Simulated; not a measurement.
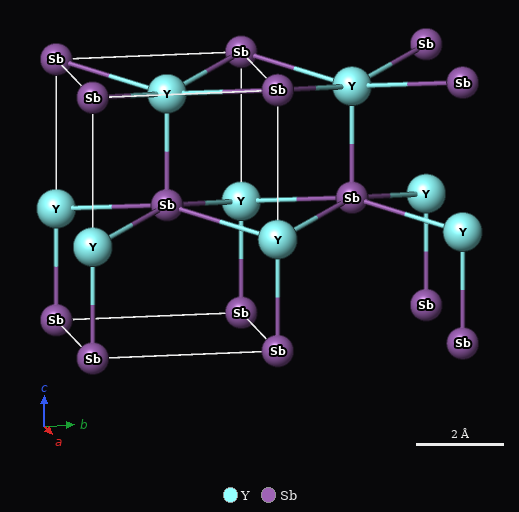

Fig. 1: The structure as given in the input (ball-and-stick view of the cell 2 times as large as that of the calculation, set on its symmetry axes, repeated 1 × 2 × 1, seen slightly off an axis). An atom can appear more than once, as a periodic image. Near neighbours in the periodic cell (some may lie outside the picture): Y has 5 Sb at 2.65 to 3.13 Å; Sb has 5 Y at 2.65 to 3.13 Å.

# Single-point calculation of YSb

The run: single-point calculation of YSb (I4mm, 2 atoms in the cell). Method and program: DFT r2SCAN, scalar-relativistic, plane waves, PAW, no spin polarisation.

The structure derives from an entry of the Crystallography Open Database. It belongs to a series of runs on one base structure; here: atom 1 (Y) moved by (-0.450, +0.000) A along y and z. Figures and captions count atoms from 1; the log counts them from 0 in places.

### What the program printed
```
Engine: dft, aarch64-unknown-linux-gnu
Pseudopotentials: kind: paw
Pseudopotential: Y, paw, valence charge 11, recommended cutoff 500 eV (meta_gga), Y.paw
Pseudopotential: Sb, paw, valence charge 15, recommended cutoff 500 eV (meta_gga), Sb.paw
Functional definition: r2SCAN
  parameter k0 = 0.174
  parameter k1 = 0.065
  parameter a1 = 4.9479
  exchange = r2scan_x(k0 = k0, k1 = k1, a1 = a1)
  correlation = r2scan_c
Crystal: 2 atoms, lattice volume = 59.294 Å³
Basis set: ecut = 500 eV, 1459 PW (Γ), exchange–correlation on 128×128×128 points (64 copies of the dense FFT grid, shifted against one another)
Bands: 17, of which v1, the nominal top of the filled ones, is band 13 counted from 1 (12 counted from 0)
Symmetry: 8 space group operations
Space group: I4mm (ITA 107), of the structure as read, at distance tolerance 3.9e-5 Å
k-points: 244 of 2744 (time reversal used)
Non-local potential: Y, projectors of the file, l = 0: 3, l = 1: 2, l = 2: 2, l = 3: 1
Non-local potential: Sb, projectors of the file, l = 0: 2, l = 1: 2, l = 2: 2, l = 3: 2
PAW form: soft (Blöchl's): semilocal exchange-correlation on the pseudo side does not see the compensation charge
PAW frozen core: Y, regenerated for the run's functional (the file was generated under x = pbe(κ = 0.804, μ = 0.2195149727645171), c = pbe(β = 0.06672455060314922))
PAW frozen core: Sb, regenerated for the run's functional (the file was generated under x = pbe(κ = 0.804, μ = 0.2195149727645171), c = pbe(β = 0.06672455060314922))
PAW one-centre angular grid: Y, 590 points (default); XC on 160 Gauss nodes
PAW one-centre angular grid: Sb, 590 points (default); XC on 160 Gauss nodes
Initial density: superposition of atomic densities (neutral atoms: chi_scale 0, normalization atom), corrected by the library's trained network
Initial wavefunctions: pseudopotential atomic-orbital guess
Functional: x = r2scan, c = r2scan; τ floored in thin density (d = 2e-4 eV/Å³)
SCF iter   1: F=—  HF=-10361.009794 eV  |F-HF|=—  |Δ(HF+E_count)|=         —  Δρ=6.23e-3  dr2=4.12e-2  dr2_τ=9.65e-3  ethr=1.77e-3  ⟨swp⟩=5.7  Hψ=20620  notcnv=0
preconditioner: auto → Kerker (q_TF=auto, 2.378 Å⁻¹)  [metal: Δε(μ)=0.057 eV  Ē_g=7.018 eV  σ=0.150 eV  W_gap=0.21  n_scr=14 (ndim 8)  ℏωp=13.6 eV  f_vac=0.000  D(μ)=0.06/eV (n_scr^D=0)]
SCF iter   2: F=—  HF=-10361.044137 eV  |F-HF|=—  |Δ(HF+E_count)|=   3.43e-2  Δρ=4.04e-3  dr2=1.86e-2  dr2_τ=2.19e-4  ethr=1.59e-4  ⟨swp⟩=2.0  Hψ=7994  notcnv=0
SCF iter   3: F=—  HF=-10361.040358 eV  |F-HF|=—  |Δ(HF+E_count)|=   3.78e-3  Δρ=6.88e-4  dr2=1.66e-4  dr2_τ=7.12e-5  ethr=7.15e-5  ⟨swp⟩=2.0  Hψ=5625  notcnv=0
SCF iter   4: F=—  HF=-10361.040601 eV  |F-HF|=—  |Δ(HF+E_count)|=   2.43e-4  Δρ=2.57e-4  dr2=2.36e-5  dr2_τ=2.26e-6  ethr=6.38e-7  ⟨swp⟩=2.0  Hψ=7080  notcnv=0
SCF iter   5: F=—  HF=-10361.040634 eV  |F-HF|=—  |Δ(HF+E_count)|=   3.35e-5  Δρ=7.83e-5  dr2=4.28e-6  dr2_τ=1.12e-7  ethr=9.07e-8  ⟨swp⟩=2.0  Hψ=6255  notcnv=0
SCF iter   6: F=—  HF=-10361.040637 eV  |F-HF|=—  |Δ(HF+E_count)|=   3.09e-6  Δρ=1.45e-5  dr2=1.98e-7  dr2_τ=8.14e-9  ethr=1.64e-8  ⟨swp⟩=2.0  Hψ=5860  notcnv=0
SCF iter   7: F=-10361.040637 eV  HF=-10361.040637 eV  |F-HF|=6.99e-9  |Δ(HF+E_count)|=   1.12e-7  Δρ=5.48e-6  dr2=3.11e-8  dr2_τ=6.05e-10  ethr=3.85e-10  ⟨swp⟩=10.1  Hψ=28090  notcnv=0
SCF 1 converged in 7 iterations: F = -10361.040637 eV  dr2 = 3.11e-8
  greatest PAW one-centre occupation: 0.996 electrons in one spin orbital (limit 2), on the Y atom at site 0 (counted from 0), in its partial waves of l = 0
```

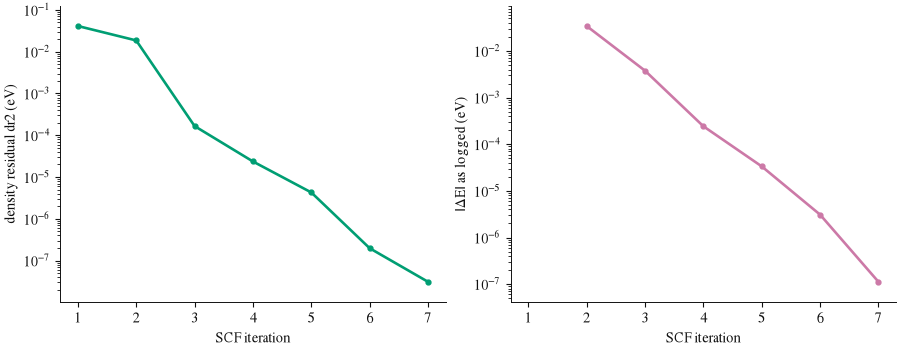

Fig. 2: Convergence of the self-consistent field: density residual dr2 and size of the energy change against the SCF iteration. The residual falls at every step.

```
SCF converged after 7 iterations
Free energy (F): -10361.040637 eV
Harris-Foulkes:  -10361.040637 eV  (|F-HF|=6.99e-9)
Internal energy: -10361.039937 eV  (E = F + TS)
E sigma→0 (E₀):  -10361.040287 eV
Entropy (-TS):   -0.000700 eV (-0.350 meV/atom)
Fermi energy:    9.975604 eV
--- Per-component energies (eV) ---
  E_band       = -289.471597
  E_kinetic    = 514.777216
  E_local      = -2254.073180  (includes V_loc(G=0)·N_el)
  E_nonlocal   = 413.889710
  E_hartree    = 951.893445
  E_xc         = -297.329896
  E_vxc        = -327.235842  (∫ρ·V_xc dr)
  E_paw        = -7445.260956  (= ΣΔE_a)
  E_vpaw       = -559.591946  (= ΣTr[D̂ρ^β])
  E_aug_tail   = 0.000003  (compensation charges beyond the density's cutoff)
  E_vtau       = 18.971350  (kinetic-family band-sum trace: ∫τ·v_τ [+ j·A + Jᵃ·Aᵃ] dr)
  E_ewald      = -2245.288362
  E_core_change = 0.352084  (= ΣΔE_core)
  E_smearing   = -0.000700  (= −TS)
  E_closure    = 0.000000  (closes the sum)
  Σ components = -10361.040637   (vs F -10361.040637, Δ=0.00e0)
--- Forces (eV/Å), atoms counted from 1 ---
  atom   1  Y      0.00000000     3.43579576     0.00000000
  atom   2  Sb     0.00000000    -3.43571549     0.00000000
  max |Σ_I F_I| component: 8.03e-5 eV/Å
--- Stress (GPa, compression-positive) ---
       -0.328529       0.000000       0.000000
        0.000000      17.648787       0.000000
        0.000000       0.000000      -0.328529
  P = ⅓ Tr σ = 5.6639 GPa (56.639 kbar)
--- Band table (eV; the first three rows and the last of 244) ---
  k-point 0: bands = ["-34.4033", "-18.7518", "-18.6817", "-18.6713", "-18.6713", "-18.6491", "-13.7533", "-13.7033", "-13.7033", "-0.2731", "9.6424", "9.6535", "9.6535", "11.4087", "11.9146", "12.4752", "12.4752"]
  k-point 1: bands = ["-34.4031", "-18.7518", "-18.6821", "-18.6711", "-18.6710", "-18.6490", "-13.7565", "-13.7058", "-13.7031", "-0.2185", "9.1837", "9.5525", "9.8092", "11.4017", "11.7346", "12.2528", "12.8999"]
  k-point 2: bands = ["-34.4024", "-18.7519", "-18.6831", "-18.6707", "-18.6701", "-18.6486", "-13.7670", "-13.7112", "-13.7029", "-0.0593", "8.5302", "9.2825", "9.5990", "11.4438", "11.6706", "12.1049", "13.6544"]
  k-point 243: bands = ["-34.3968", "-18.7362", "-18.6786", "-18.6623", "-18.6623", "-18.6512", "-13.8688", "-13.7443", "-13.7443", "0.9510", "7.0984", "9.1039", "9.1039", "9.7827", "12.7939", "13.0177", "13.7150"]
```

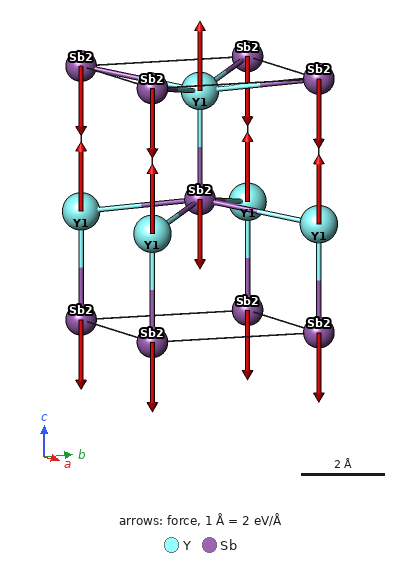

Fig. 3: Forces on the atoms as red arrows (ball-and-stick view of the cell 2 times as large as that of the calculation, set on its symmetry axes, seen slightly off an axis; atoms are numbered from 1 in the order of the input). The largest act on Y1 (3.44 eV/Å); Sb2 (3.44 eV/Å). The geometry is not a stationary point of this energy.

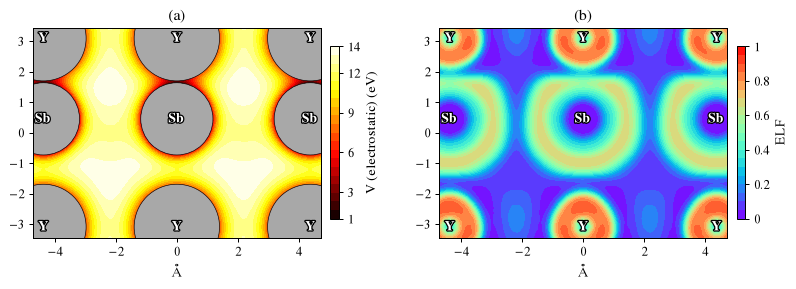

Fig. 4: (a) electrostatic potential energy of an electron; (b) electron localisation function on the (010) plane of the conventional cell. Grey discs, where drawn, cover atomic cores. The section cuts through Y and Sb sites. Y–Sb (2.64 Å): the ELF is about 0.45 at the midpoint (no localised pair between them). The strong features right at Y lie inside the PAW spheres (semicore, d or f shells) and say nothing about bonding. Outside the cores the potential energy rises away from the atoms and is highest about 2.4 Å from the nearest atoms; outside the discs it spans about 12 eV, and its zero is arbitrary. In a PAW calculation such maps are meaningful between the atoms, not at the nuclei.

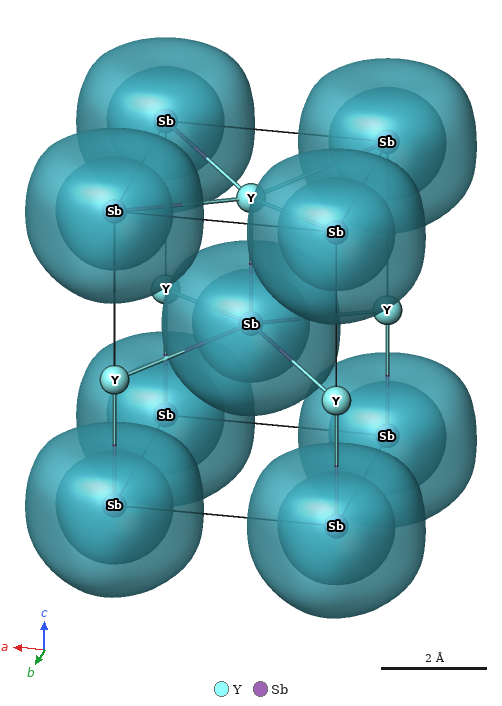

Fig. 5: Isosurface of the ELF at 0.5 (cyan), seen at an oblique angle. Only the valence region is drawn (cores and ρ < 0.01 e/Å³ removed). Sticks mark near contacts. The outline is the cell set on symmetry axes. Profiles from the grid: Y–Sb (2.64 Å): the ELF is about 0.45 at the midpoint (no shared electron pair).

This output came from the following input.

### Input
```yaml
crystal:
  lattice:
    - [0.0, 3.095, 3.095]
    - [3.095, 0.0, 3.095]
    - [3.095, 3.095, 0.0]
  atoms:
    - { symbol: "Y", position: [0.4273021002, 0.5726978998, 0.4273021002] }
    - { symbol: Sb, position: [0.0, 0.0, 0.0] }
basis:
  ecutwfc: 500
kpoints:
  mp_grid: { grid: [14, 14, 14] }
hamiltonian:
  xc: r2scan
scf:
  occupations: { method: gaussian, width: 0.15 }
output:
  forces: true
  stress: true
  eigenvalues: true
  write_density: true
  write_potential: true
  elf: true
  volumetric_format: npy
```

Run as:
```bash
dft run input.yaml --threads 1 --pin off --max-ram 2560MiB --backend cpu --events-out ev --progress --plain --runs-dir out
```

### Key numbers

```tsv
quantity	value
outcome	converged
space group (tolerance 0.01 Å)	I4mm (107)
electrons treated	26
free energy	−10361.0406 eV
Fermi energy	9.976 eV
gap on the k-point mesh	none (metallic)
pressure	5.66 GPa
largest force (length of the vector)	3.436 eV/Å
hardware	1 thread of Arm Neoverse V1, 24 GiB of memory available, shared host
wall time	91 s
peak memory	0.68 GiB
```
